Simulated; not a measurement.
# Neighbours in AuSb₂, shell by shell

AuSb₂ in the cubic space group Fm3̄m, with a = 6.774 Å. This is the relaxed structure, by PBEsol.

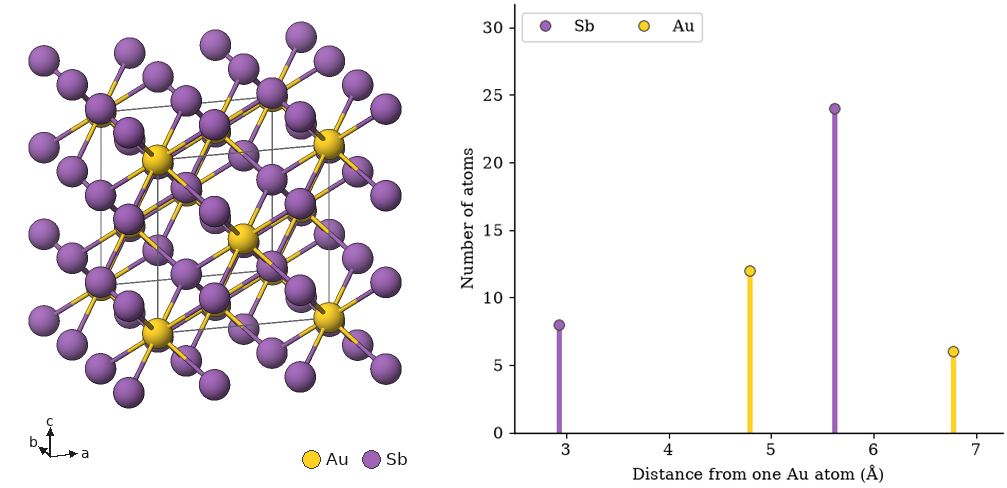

Counting outward from one Au, the atoms come in shells: 8 Sb at 2.93 Å, 12 Au at 4.79 Å, 24 Sb at 5.62 Å and 6 Au at 6.77 Å. These are the distances at which a pair distribution function of the crystal peaks. The nearest other Au atoms lie 4.79 Å away, 1.63 times as far as the first shell.

```
distance (Å)  element  atoms
       2.933       Sb      8
       4.790       Au     12
       5.617       Sb     24
       6.774       Au      6
```

Cost of the run (cell relaxation, PBEsol, Sb2Au, 3 atoms, k-mesh 12×12×12, cutoff 420 eV): 10 s of wall time on 4 threads of Arm Neoverse V2, shared host.
